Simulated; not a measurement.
# Ag: vibrational heat capacity

Silver (Ag), cubic, space group Fm3̄m (No. 225), a = 4.002 Å. The phonons behind the curve were computed with LDA from force constants that density-functional perturbation theory gave on 4 × 4 × 4 wavevectors (a plane-wave cutoff of 1170 eV and 20 × 20 × 20 k-points).

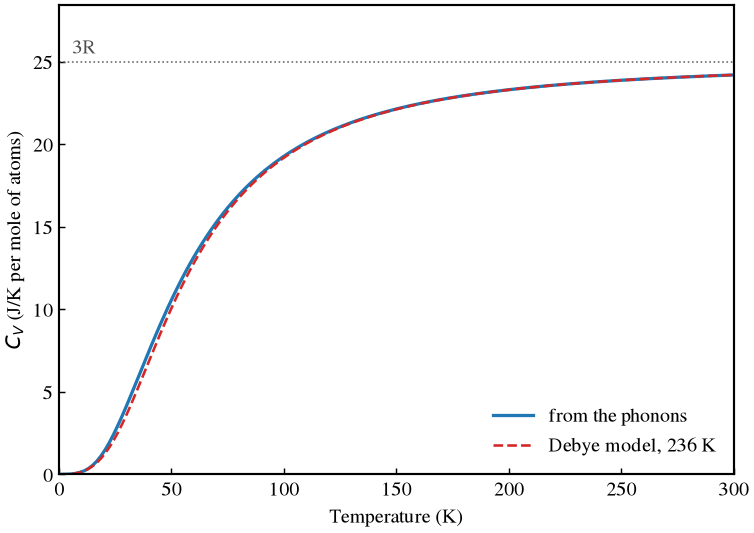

At 300 K the heat capacity is 24.2 J/K per mole of atoms, 97 % of the classical 3R = 24.9. It passes half of the classical value at 57 K. The highest phonon frequency is 190 cm⁻¹, which corresponds to 273 K: far below that temperature the stiffest modes are hardly excited. The dashed line is a Debye model with 236 K, taken from the second moment of the spectrum. It departs most near 38 K, where it is 0.6 J/K lower than the sum over the computed modes. The calculation is harmonic and at constant volume, so a measured heat capacity at constant pressure lies somewhat higher at high temperature.

The run (DFPT phonons and electron-phonon coupling, LDA, Ag, 1 atom, k-mesh 20×20×20, cutoff 1170.1 eV, q-mesh 4×4×4) took 17 min on 4 threads of Arm Neoverse V2, shared host.
